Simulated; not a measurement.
# NdMnAsO: parallel and opposed starts

Wanted: the moments of NdMnAsO and the energy of each order that was tried.

Main program and level: unnamed code; PBE with U = 6 eV on Nd f; plane-wave spin-polarised DFT, collinear, default PAW files, self-consistent single point.

**What experiment says.**

“The Electronic and Magnetic Properties of Magnetoresistant Nd1-xSrxMnAsO Oxyarsenides” (2015, arxiv:1501.02996) quotes from earlier work for NdMnAsO, tetragonal ZrCuSiAs type (powder): moment (Mn ordered moment at low temperature) 3.6 ± 0.01 μB [literature value quoted from earlier work; exact measurement temperature not stated].

“Nd induced Mn spin-reorientation transition in NdMnAsO” (2010, arxiv:1010.6145) reports for NdMnAsO, tetragonal ZrCuSiAs type, by neutron powder diffraction, Rietveld (solid-state synthesised polycrystal, 1.6 K): moment (Nd ordered moment in ab plane) 1.94 ± 0.01 μB.

In doubt: warnings of the run leave room for a lower electronic state, so energies may not be the lowest and differences between runs may mislead; a part-filled 4f shell, where there is one, can sit in one of many states, so energies may not be the lowest and differences between runs may mislead.

### 1. The structure

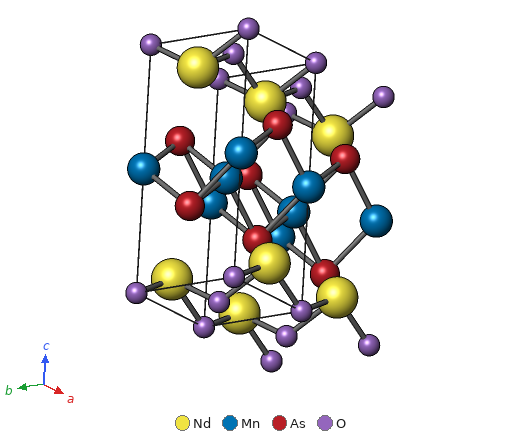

The starting structure, seen from a free direction (neodymium yellow, manganese blue, arsenic red, oxygen purple). 2×1×1 cells are drawn. Some periodic images of atoms are drawn too.

### 2. Start 1: ferro ++++

The density is converged from the given moments; the state reached depends on that start.

All moments start parallel, the simplest order.

File input.yaml:

```yaml
crystal:
  lattice:
    - [4.158591, 0.0, 0.0]
    - [0.0, 4.158591, 0.0]
    - [0.0, 0.0, 9.159146]
  atoms:
    - { symbol: Nd, position: [0.0, 0.5, 0.876176], spin: 3.0 }
    - { symbol: Nd, position: [0.5, 0.0, 0.123824], spin: 3.0 }
    - { symbol: Mn, position: [0.5, 0.5, 0.5], spin: 3.5 }
    - { symbol: Mn, position: [0.0, 0.0, 0.5], spin: 3.5 }
    - { symbol: As, position: [0.0, 0.5, 0.318588] }
    - { symbol: As, position: [0.5, 0.0, 0.681412] }
    - { symbol: O, position: [0.5, 0.5, 0.0] }
    - { symbol: O, position: [0.0, 0.0, 0.0] }
magnetization:
  spin_polarized: true
kpoints:
  mp_grid: { grid: [8, 8, 4] }
hamiltonian:
  xc: pbe
  hubbard: { sites: [{ species: Nd, l: f, u_eff: 6.0 }] }
scf:
  occupations: { method: fermi_dirac, width: 0.1 }
checkpoint:
  write: ground.run
  compress: false
  write_wavefunctions: false
  write_every: 100000
```

The run is started by

```
> dft run input.yaml --threads 4 --pin off --max-ram 8192MiB --backend cpu --events-out ev --progress --plain --runs-dir out
```

Numbers of over 12 decimals in the logs are rounded to 6 here.

Output:

```text
Warning: where an SCF of this run starts from atoms to list the orders of its open shells and the search before its SCF finds no orbital order (open_shell_order_search_failed says so), Nd (sites 0, 1, from 0) starts with 3.13 μB on its 4f shell, in the place of the 3.00 μB that the deck gives it: an open f shell starts with all that it can hold by Hund's first rule; where the search gives an order, the given moment's sign is kept, and its size can only select the number of f electrons. To start from spheres of the given moment, type scf.initial_density.shell_occupations: []
Nd: projections on atomic orbitals take those of the free atom [Kr 4d10] 4f4 5s2 5p6 5d0 6s2, of charge +0.00 (hamiltonian.pseudopotentials.projection_atoms); the dataset's partial waves leave at most 1.1e-3 of an orbital's norm unspanned inside its sphere
Mn: projections on atomic orbitals take those of the free atom [Ne] 3s2 3p6 3d5 4s2, of charge +0.00 (hamiltonian.pseudopotentials.projection_atoms); the dataset's partial waves leave at most 9.0e-7 of an orbital's norm unspanned inside its sphere
As: projections on atomic orbitals take those of the free atom [Ar] 3d10 4s2 4p3, of charge +0.00 (hamiltonian.pseudopotentials.projection_atoms); the dataset's partial waves leave at most 1.7e-6 of an orbital's norm unspanned inside its sphere
O: projections on atomic orbitals take those of the free atom [He] 2s2 2p4, of charge +0.00 (hamiltonian.pseudopotentials.projection_atoms); the dataset's partial waves leave at most 1.9e-8 of an orbital's norm unspanned inside its sphere
Engine: dft, aarch64-unknown-linux-gnu
Pseudopotentials: kind: paw
Pseudopotential: Nd, paw, valence charge 14, recommended cutoff 420 eV (normal), Nd.paw
Pseudopotential: Mn, paw, valence charge 15, recommended cutoff 420 eV (normal), Mn.paw
Pseudopotential: As, paw, valence charge 15, recommended cutoff 420 eV (normal), As.paw
Pseudopotential: O, paw, valence charge 6, recommended cutoff 420 eV (normal), O.paw
Functional definition: PBE
  parameter kappa = 0.804
  parameter beta = 0.066725
  exchange = pbe_x(kappa = kappa, mu = beta*pi^2/3)
  correlation = pbe_c(beta = beta)
Crystal: 8 atoms, lattice volume = 158.397 Å³
Basis set: ecut = 420 eV, 3055 PW (Γ)
Bands: 73, of which v1, the nominal top of the filled ones, is band 50 counted from 1 (49 counted from 0)
Symmetry: 16 space group operations
Space group: P4/nmm (ITA 129), of the structure as read, at distance tolerance 5.4e-5 Å
Magnetic group: BNS 129.411 (UNI 1071), of the structure as read, at distance tolerance 5.4e-5 Å
k-points: 45 of 256
Non-local potential: Nd, projectors of the file, l = 0: 3, l = 1: 2, l = 2: 2, l = 3: 3
Non-local potential: Mn, projectors of the file, l = 0: 3, l = 1: 2, l = 2: 3, l = 3: 1
Non-local potential: As, projectors of the file, l = 0: 2, l = 1: 2, l = 2: 3, l = 3: 1
Non-local potential: O, projectors of the file, l = 0: 2, l = 1: 2, l = 2: 1
PAW form: soft (Blöchl's): semilocal exchange-correlation on the pseudo side does not see the compensation charge
PAW one-centre angular grid: Nd, 590 points (default); XC on 64 Gauss nodes
PAW one-centre angular grid: Mn, 590 points (default); XC on 64 Gauss nodes
PAW one-centre angular grid: As, 590 points (default); XC on 64 Gauss nodes
PAW one-centre angular grid: O, 110 points (default); XC on 64 Gauss nodes
Initial density: superposition of atomic densities (chi_scale 0.1, normalization cell, long waves kept whole (reshape's long-wave potential 1.51 eV rms))
Starting moments: Σ|m| = 7 μB on 2 of 8 sites
Initial wavefunctions: pseudopotential atomic-orbital guess
Functional: x = pbe(κ = 0.804, μ = 0.219515), c = pbe(β = 0.066725)
SCF iter   1: F=—  HF=-33351.073208 eV  |F-HF|=—  |Δ(HF+E_count)|=         —  Δρ=3.51e-1 (↑1.58e-1 ↓3.51e-1)  dr2=1.16e3  dr2_m=2.37e1  M=6.858 μB ∫|m|=7.092 μB  β_m=0.30  ethr=3.10e-3  ⟨swp⟩=6.2  Hψ=24824  notcnv=0  defer=75
preconditioner: auto → Kerker (q_TF=auto, 2.527 Å⁻¹)  [metal: Δε(μ)=0.004 eV  Ē_g=10.538 eV  σ=0.100 eV  W_gap=0.01  n_scr=38 (ndim 8)  ℏωp=22.9 eV  f_vac=0.000  D(μ)=7.36/eV (n_scr^D=56)]
spin=Collinear: Kerker preconditioning applied to the charge; magnetization (m = ρ↑ − ρ↓) channel mixes plain (no charge-response kernel on spin).
SCF iter   2: F=—  HF=-33330.386096 eV  |F-HF|=—  |Δ(HF+E_count)|=    2.07e1  Δρ=1.82e-1 (↑1.82e-1 ↓1.09e-1)  dr2=1.00e2  dr2_m=3.42e0  M=9.823 μB ∫|m|=10.083 μB  β_m=0.26  ethr=3.10e-3  ⟨swp⟩=4.3  Hψ=21121  notcnv=0  defer=1
SCF iter   3: F=—  HF=-33316.329404 eV  |F-HF|=—  |Δ(HF+E_count)|=    1.41e1  Δρ=5.24e-2 (↑5.24e-2 ↓4.91e-2)  dr2=1.69e1  dr2_m=6.09e-1  M=10.558 μB ∫|m|=11.148 μB  β_m=0.36  ethr=3.10e-3  ⟨swp⟩=4.0  Hψ=17763  notcnv=0  defer=2
SCF iter   4: F=—  HF=-33314.316328 eV  |F-HF|=—  |Δ(HF+E_count)|=    2.01e0  Δρ=2.28e-2 (↑2.28e-2 ↓1.84e-2)  dr2=1.41e1  dr2_m=2.31e-1  M=10.774 μB ∫|m|=11.675 μB  β_m=0.44  ethr=3.10e-3  ⟨swp⟩=3.3  Hψ=15168  notcnv=0  defer=3
SCF iter   5: F=—  HF=-33313.649704 eV  |F-HF|=—  |Δ(HF+E_count)|=   6.67e-1  Δρ=1.93e-2 (↑1.93e-2 ↓1.17e-2)  dr2=6.33e0  dr2_m=2.08e-1  M=11.433 μB ∫|m|=12.300 μB  β_m=0.62  ethr=3.10e-3  ⟨swp⟩=3.2  Hψ=10172  notcnv=0  defer=2
SCF iter   6: F=—  HF=-33313.210546 eV  |F-HF|=—  |Δ(HF+E_count)|=   4.39e-1  Δρ=2.08e-2 (↑2.08e-2 ↓7.26e-3)  dr2=1.64e0  dr2_m=2.44e-1  M=12.684 μB ∫|m|=13.364 μB  β_m=0.81  ethr=3.10e-3  ⟨swp⟩=4.4  Hψ=11557  notcnv=0  defer=3
SCF iter   7: F=—  HF=-33313.104144 eV  |F-HF|=—  |Δ(HF+E_count)|=   1.06e-1  Δρ=6.98e-3 (↑6.98e-3 ↓6.53e-3)  dr2=1.68e-1  dr2_m=5.33e-2  M=13.702 μB ∫|m|=14.161 μB  β_m=0.88  ethr=1.64e-3  ⟨swp⟩=4.4  Hψ=10873  notcnv=0  defer=2
SCF iter   8: F=—  HF=-33313.147760 eV  |F-HF|=—  |Δ(HF+E_count)|=   4.36e-2  Δρ=1.96e-3 (↑1.92e-3 ↓1.96e-3)  dr2=3.20e-2  dr2_m=9.50e-4  M=14.138 μB ∫|m|=14.549 μB  β_m=0.79  ethr=1.68e-4  ⟨swp⟩=4.2  Hψ=14403  notcnv=0  defer=3
SCF iter   9: F=—  HF=-33313.142370 eV  |F-HF|=—  |Δ(HF+E_count)|=   5.39e-3  Δρ=1.21e-3 (↑1.21e-3 ↓1.00e-3)  dr2=1.47e-2  dr2_m=3.91e-4  M=14.166 μB ∫|m|=14.586 μB  β_m=0.87  ethr=3.20e-5  ⟨swp⟩=2.2  Hψ=12583  notcnv=0
SCF iter  10: F=—  HF=-33313.144306 eV  |F-HF|=—  |Δ(HF+E_count)|=   1.94e-3  Δρ=1.04e-3 (↑1.04e-3 ↓5.09e-4)  dr2=5.00e-3  dr2_m=1.70e-4  M=14.142 μB ∫|m|=14.579 μB  β_m=0.83  ethr=1.47e-5  ⟨swp⟩=2.0  Hψ=11281  notcnv=0
[...]
Symmetry: 8 space group operations
k-points: 63 of 256
Initial density: handed on by an earlier stage of this run
Starting moments: Σ|m| = 7 μB on 2 of 8 sites; this step starts from the density that it was given
[...]
iteration 1: the SCF starts in the orbital order of the open f shells that the search before it chose, by its bands or by converging an SCF in each of two, with that order's moments; the next order that was found lies 0.3 meV higher
preconditioner: auto → Kerker (q_TF=auto, 2.527 Å⁻¹)  [metal: Δε(μ)=0.045 eV  Ē_g=10.336 eV  σ=0.100 eV  W_gap=0.11  n_scr=38 (ndim 8)  ℏωp=22.9 eV  f_vac=0.000  D(μ)=4.82/eV (n_scr^D=38)]
spin=Collinear: Kerker preconditioning applied to the charge; magnetization (m = ρ↑ − ρ↓) channel mixes plain (no charge-response kernel on spin).
[...]
SCF iter  18: F=—  HF=-33313.095048 eV  |F-HF|=—  |Δ(HF+E_count)|=   2.71e-1  Δρ=1.83e-2 (↑1.83e-2 ↓1.32e-2)  dr2=2.96e-1  dr2_m=3.27e-1  M=-1.068 μB ∫|m|=13.619 μB  β_m=0.16  ethr=5.00e-5  ⟨swp⟩=2.5  Hψ=18282  notcnv=0  defer=694
SCF iter  19: F=—  HF=-33313.202876 eV  |F-HF|=—  |Δ(HF+E_count)|=   1.08e-1  Δρ=5.76e-3 (↑5.76e-3 ↓4.08e-3)  dr2=1.41e-1  dr2_m=2.06e-2  M=-1.977 μB ∫|m|=14.393 μB  β_m=0.42  ethr=5.00e-5  ⟨swp⟩=2.9  Hψ=19367  notcnv=0  defer=746
SCF iter  20: F=—  HF=-33313.179187 eV  |F-HF|=—  |Δ(HF+E_count)|=   2.37e-2  Δρ=6.78e-3 (↑6.78e-3 ↓4.80e-3)  dr2=4.68e-2  dr2_m=4.51e-2  M=-1.806 μB ∫|m|=14.230 μB  β_m=0.51  ethr=5.00e-5  ⟨swp⟩=2.0  Hψ=15473  notcnv=0  defer=749
SCF iter  21: F=—  HF=-33313.028542 eV  |F-HF|=—  |Δ(HF+E_count)|=         —  Δρ=2.42e-2 (↑1.45e-2 ↓2.42e-2)  dr2=2.52e-1  dr2_m=5.20e-1  M=-2.848 μB ∫|m|=15.125 μB  ethr=4.68e-5  ⟨swp⟩=2.9  Hψ=19342  notcnv=0  defer=754
Mixer restart at iter 21: flushing history
SCF iter  22: F=—  HF=-33313.199821 eV  |F-HF|=—  |Δ(HF+E_count)|=         —  Δρ=1.53e-5 (↑1.53e-5 ↓8.17e-6)  dr2=1.30e-6  dr2_m=5.21e-8  M=14.103 μB ∫|m|=14.540 μB  β_m=0.55  ethr=7.03e-9  ⟨swp⟩=4.8  Hψ=17390  notcnv=0
SCF iter  23: F=—  HF=-33313.199821 eV  |F-HF|=—  |Δ(HF+E_count)|=   1.02e-7  Δρ=9.94e-6 (↑5.95e-6 ↓9.94e-6)  dr2=4.92e-7  dr2_m=2.50e-8  M=14.102 μB ∫|m|=14.540 μB  β_m=0.60  ethr=1.30e-9  ⟨swp⟩=2.0  Hψ=15463  notcnv=0  defer=1
SCF iter  24: F=—  HF=-33313.199821 eV  |F-HF|=—  |Δ(HF+E_count)|=   5.82e-9  Δρ=8.08e-6 (↑8.08e-6 ↓3.89e-6)  dr2=3.62e-7  dr2_m=1.48e-8  M=14.102 μB ∫|m|=14.540 μB  β_m=0.69  ethr=4.92e-10  ⟨swp⟩=2.0  Hψ=15111  notcnv=0  defer=1
SCF iter  25: F=—  HF=-33313.199821 eV  |F-HF|=—  |Δ(HF+E_count)|=   3.62e-9  Δρ=5.24e-6 (↑2.29e-6 ↓5.24e-6)  dr2=1.72e-7  dr2_m=6.77e-9  M=14.102 μB ∫|m|=14.540 μB  β_m=0.62  ethr=3.62e-10  ⟨swp⟩=2.5  Hψ=13555  notcnv=0  defer=1
SCF iter  26: F=-33313.199820 eV  HF=-33313.199821 eV  |F-HF|=5.68e-8  |Δ(HF+E_count)|=   6.61e-9  Δρ=2.29e-6 (↑1.47e-6 ↓2.29e-6)  dr2=6.89e-8  dr2_m=1.08e-9  M=14.102 μB ∫|m|=14.540 μB  ethr=1.00e-10  ⟨swp⟩=5.3  Hψ=23021  notcnv=0
SCF 1 converged in 26 iterations: F = -33313.199820 eV  dr2 = 6.89e-8
  greatest PAW one-centre occupation: 1.002 electrons in one spin orbital (limit 2), on the Mn atom at site 3 (counted from 0), in its partial waves of l = 1
WARN: an SCF from ferrimagnetic starting moments (3.00, 3.00, -3.80, 3.80, 0.00, 0.00, 0.00, 0.00 Bohr magnetons, atom by atom) was not made, by what the run has read of turns of its moments that order reads lower: the deck asks for what bars it, or types moments that do (magnetization.spin_polarized, in the input reference, names some of the keys), or the run goes by scf.lower_state_search: light, the default, which as a rule tries one only behind a close that has lost an order of both signs, or on which an open d or half-filled 4f shell of a PAW file has lost a moment that was set nearer to Hund's than to what is left; [rest of the remark cut]
SCF converged after 38 iterations (12 of them in the search for the orbital order of the open f shells)
Magnetization: 14.1020 μB (57.0510 up, 42.9490 down)
Absolute magnetization: 14.5432 μB (∫|ρ↑−ρ↓|, with the PAW one-centre terms)
Spin contamination: 0.2437 ħ² per cell (⟨S²⟩ above its minimum at these occupations)
Per-site moments (μB) at R_I (Å): [(2.894782, 0.976998), (2.894782, 0.976998), (3.748218, 1.097925), (3.748218, 1.097925), (-0.045509, 1.097925), (-0.045509, 1.097925), (-0.020403, 0.976998), (-0.020403, 0.976998)]
Free energy (F): -33313.199820 eV
Harris-Foulkes:  -33313.199821 eV  (|F-HF|=5.68e-8)
Internal energy: -33313.047282 eV  (E = F + TS)
E sigma→0 (E₀):  -33313.123551 eV
Entropy (-TS):   -0.152538 eV (-19.067 meV/atom)
Fermi energy:    11.356259 eV
--- Per-component energies (eV) ---
  E_band       = -1079.665027
  E_kinetic    = 1881.217484
  E_local      = -10670.137546  (includes V_loc(G=0)·N_el)
  E_nonlocal   = -669.601950
  E_hartree    = 4891.004021
  E_xc         = -983.731139
  E_vxc        = -1123.818602  (∫ρ·V_xc dr)
  E_hubbard    = 0.967056  (on-site DFT+U / exact-exchange correction)
  E_vhub       = -16.791746  (the Hubbard potential's part of the band-sum identity)
  E_paw        = -18192.890288  (= ΣΔE_a)
  E_vpaw       = -262.531018  (= ΣTr[D̂ρ^β])
  E_aug_tail   = 0.004893  (compensation charges beyond the density's cutoff)
  E_ewald      = -9569.879813
  E_smearing   = -0.152538  (= −TS)
  E_closure    = 0.000000  (closes the sum)
  Σ components = -33313.199820   (vs F -33313.199820, Δ=0.00e0)
--- Band table (eV; the first three rows and the last of 126) ---
  k-point 0 ↑: bands = [... 46 lower, 8.5409, 8.8890, 8.8937, 9.0097, 9.1830, 9.7017, 10.3029, 10.3077, ... 19 higher]
  k-point 1 ↑: bands = [... 46 lower, 8.4804, 8.9224, 8.9247, 9.0239, 9.3037, 9.7017, 10.3029, 10.3312, ... 19 higher]
  k-point 2 ↑: bands = [... 46 lower, 8.4234, 8.9491, 8.9494, 9.0383, 9.4712, 9.7016, 10.3029, 10.3548, ... 19 higher]
  k-point 62 ↓: bands = [... 46 lower, 12.7264, 12.7267, 12.9434, 12.9464, 13.7638, 13.7648, 14.1997, 14.2390, ... 19 higher]
Occupation matrices written to <dir>
```

Elapsed: 2.7 min, on 4 threads of Arm Neoverse V1, shared host; peak memory 1.9 GiB.

Site moment by atom:

```csv
atom,site moment (μB)
Nd1,2.89
Nd2,2.89
Mn3,3.75
Mn4,3.75
As5,-0.05
As6,-0.05
O7,-0.02
O8,-0.02
```

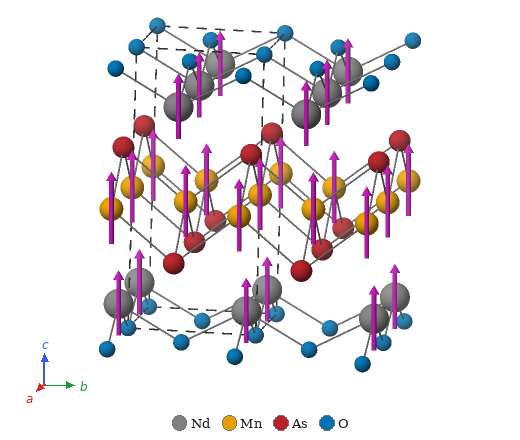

Site moment as arrows, the longest 3.75 μB. Up and down stand for the sign. Arrows give size and sign along the axis of quantisation, drawn up and down the page. 2×2×1 cells are drawn. Some periodic images of atoms are drawn too.

The run ends ferromagnetic, with moments up to 3.75 μB.

(Continued in part 2 of 3.)

[Logs and program files are shortened in this print: banners, set-up blocks, solver, clock and traceback lines can be left out without a mark of their own.]

[Logs are printed without paths, hosts, clocks, repeated set-up lines and the standing remarks that a program may print on its own settings, such as how far it seeks lower states.]

[Hosts, paths, dates, database ids (printed as entryN), source tags and the programs' standing remarks are cut or masked in the printed files.]

[Where a cell is said to come from a database of computed structures, the database is the Materials Project.]
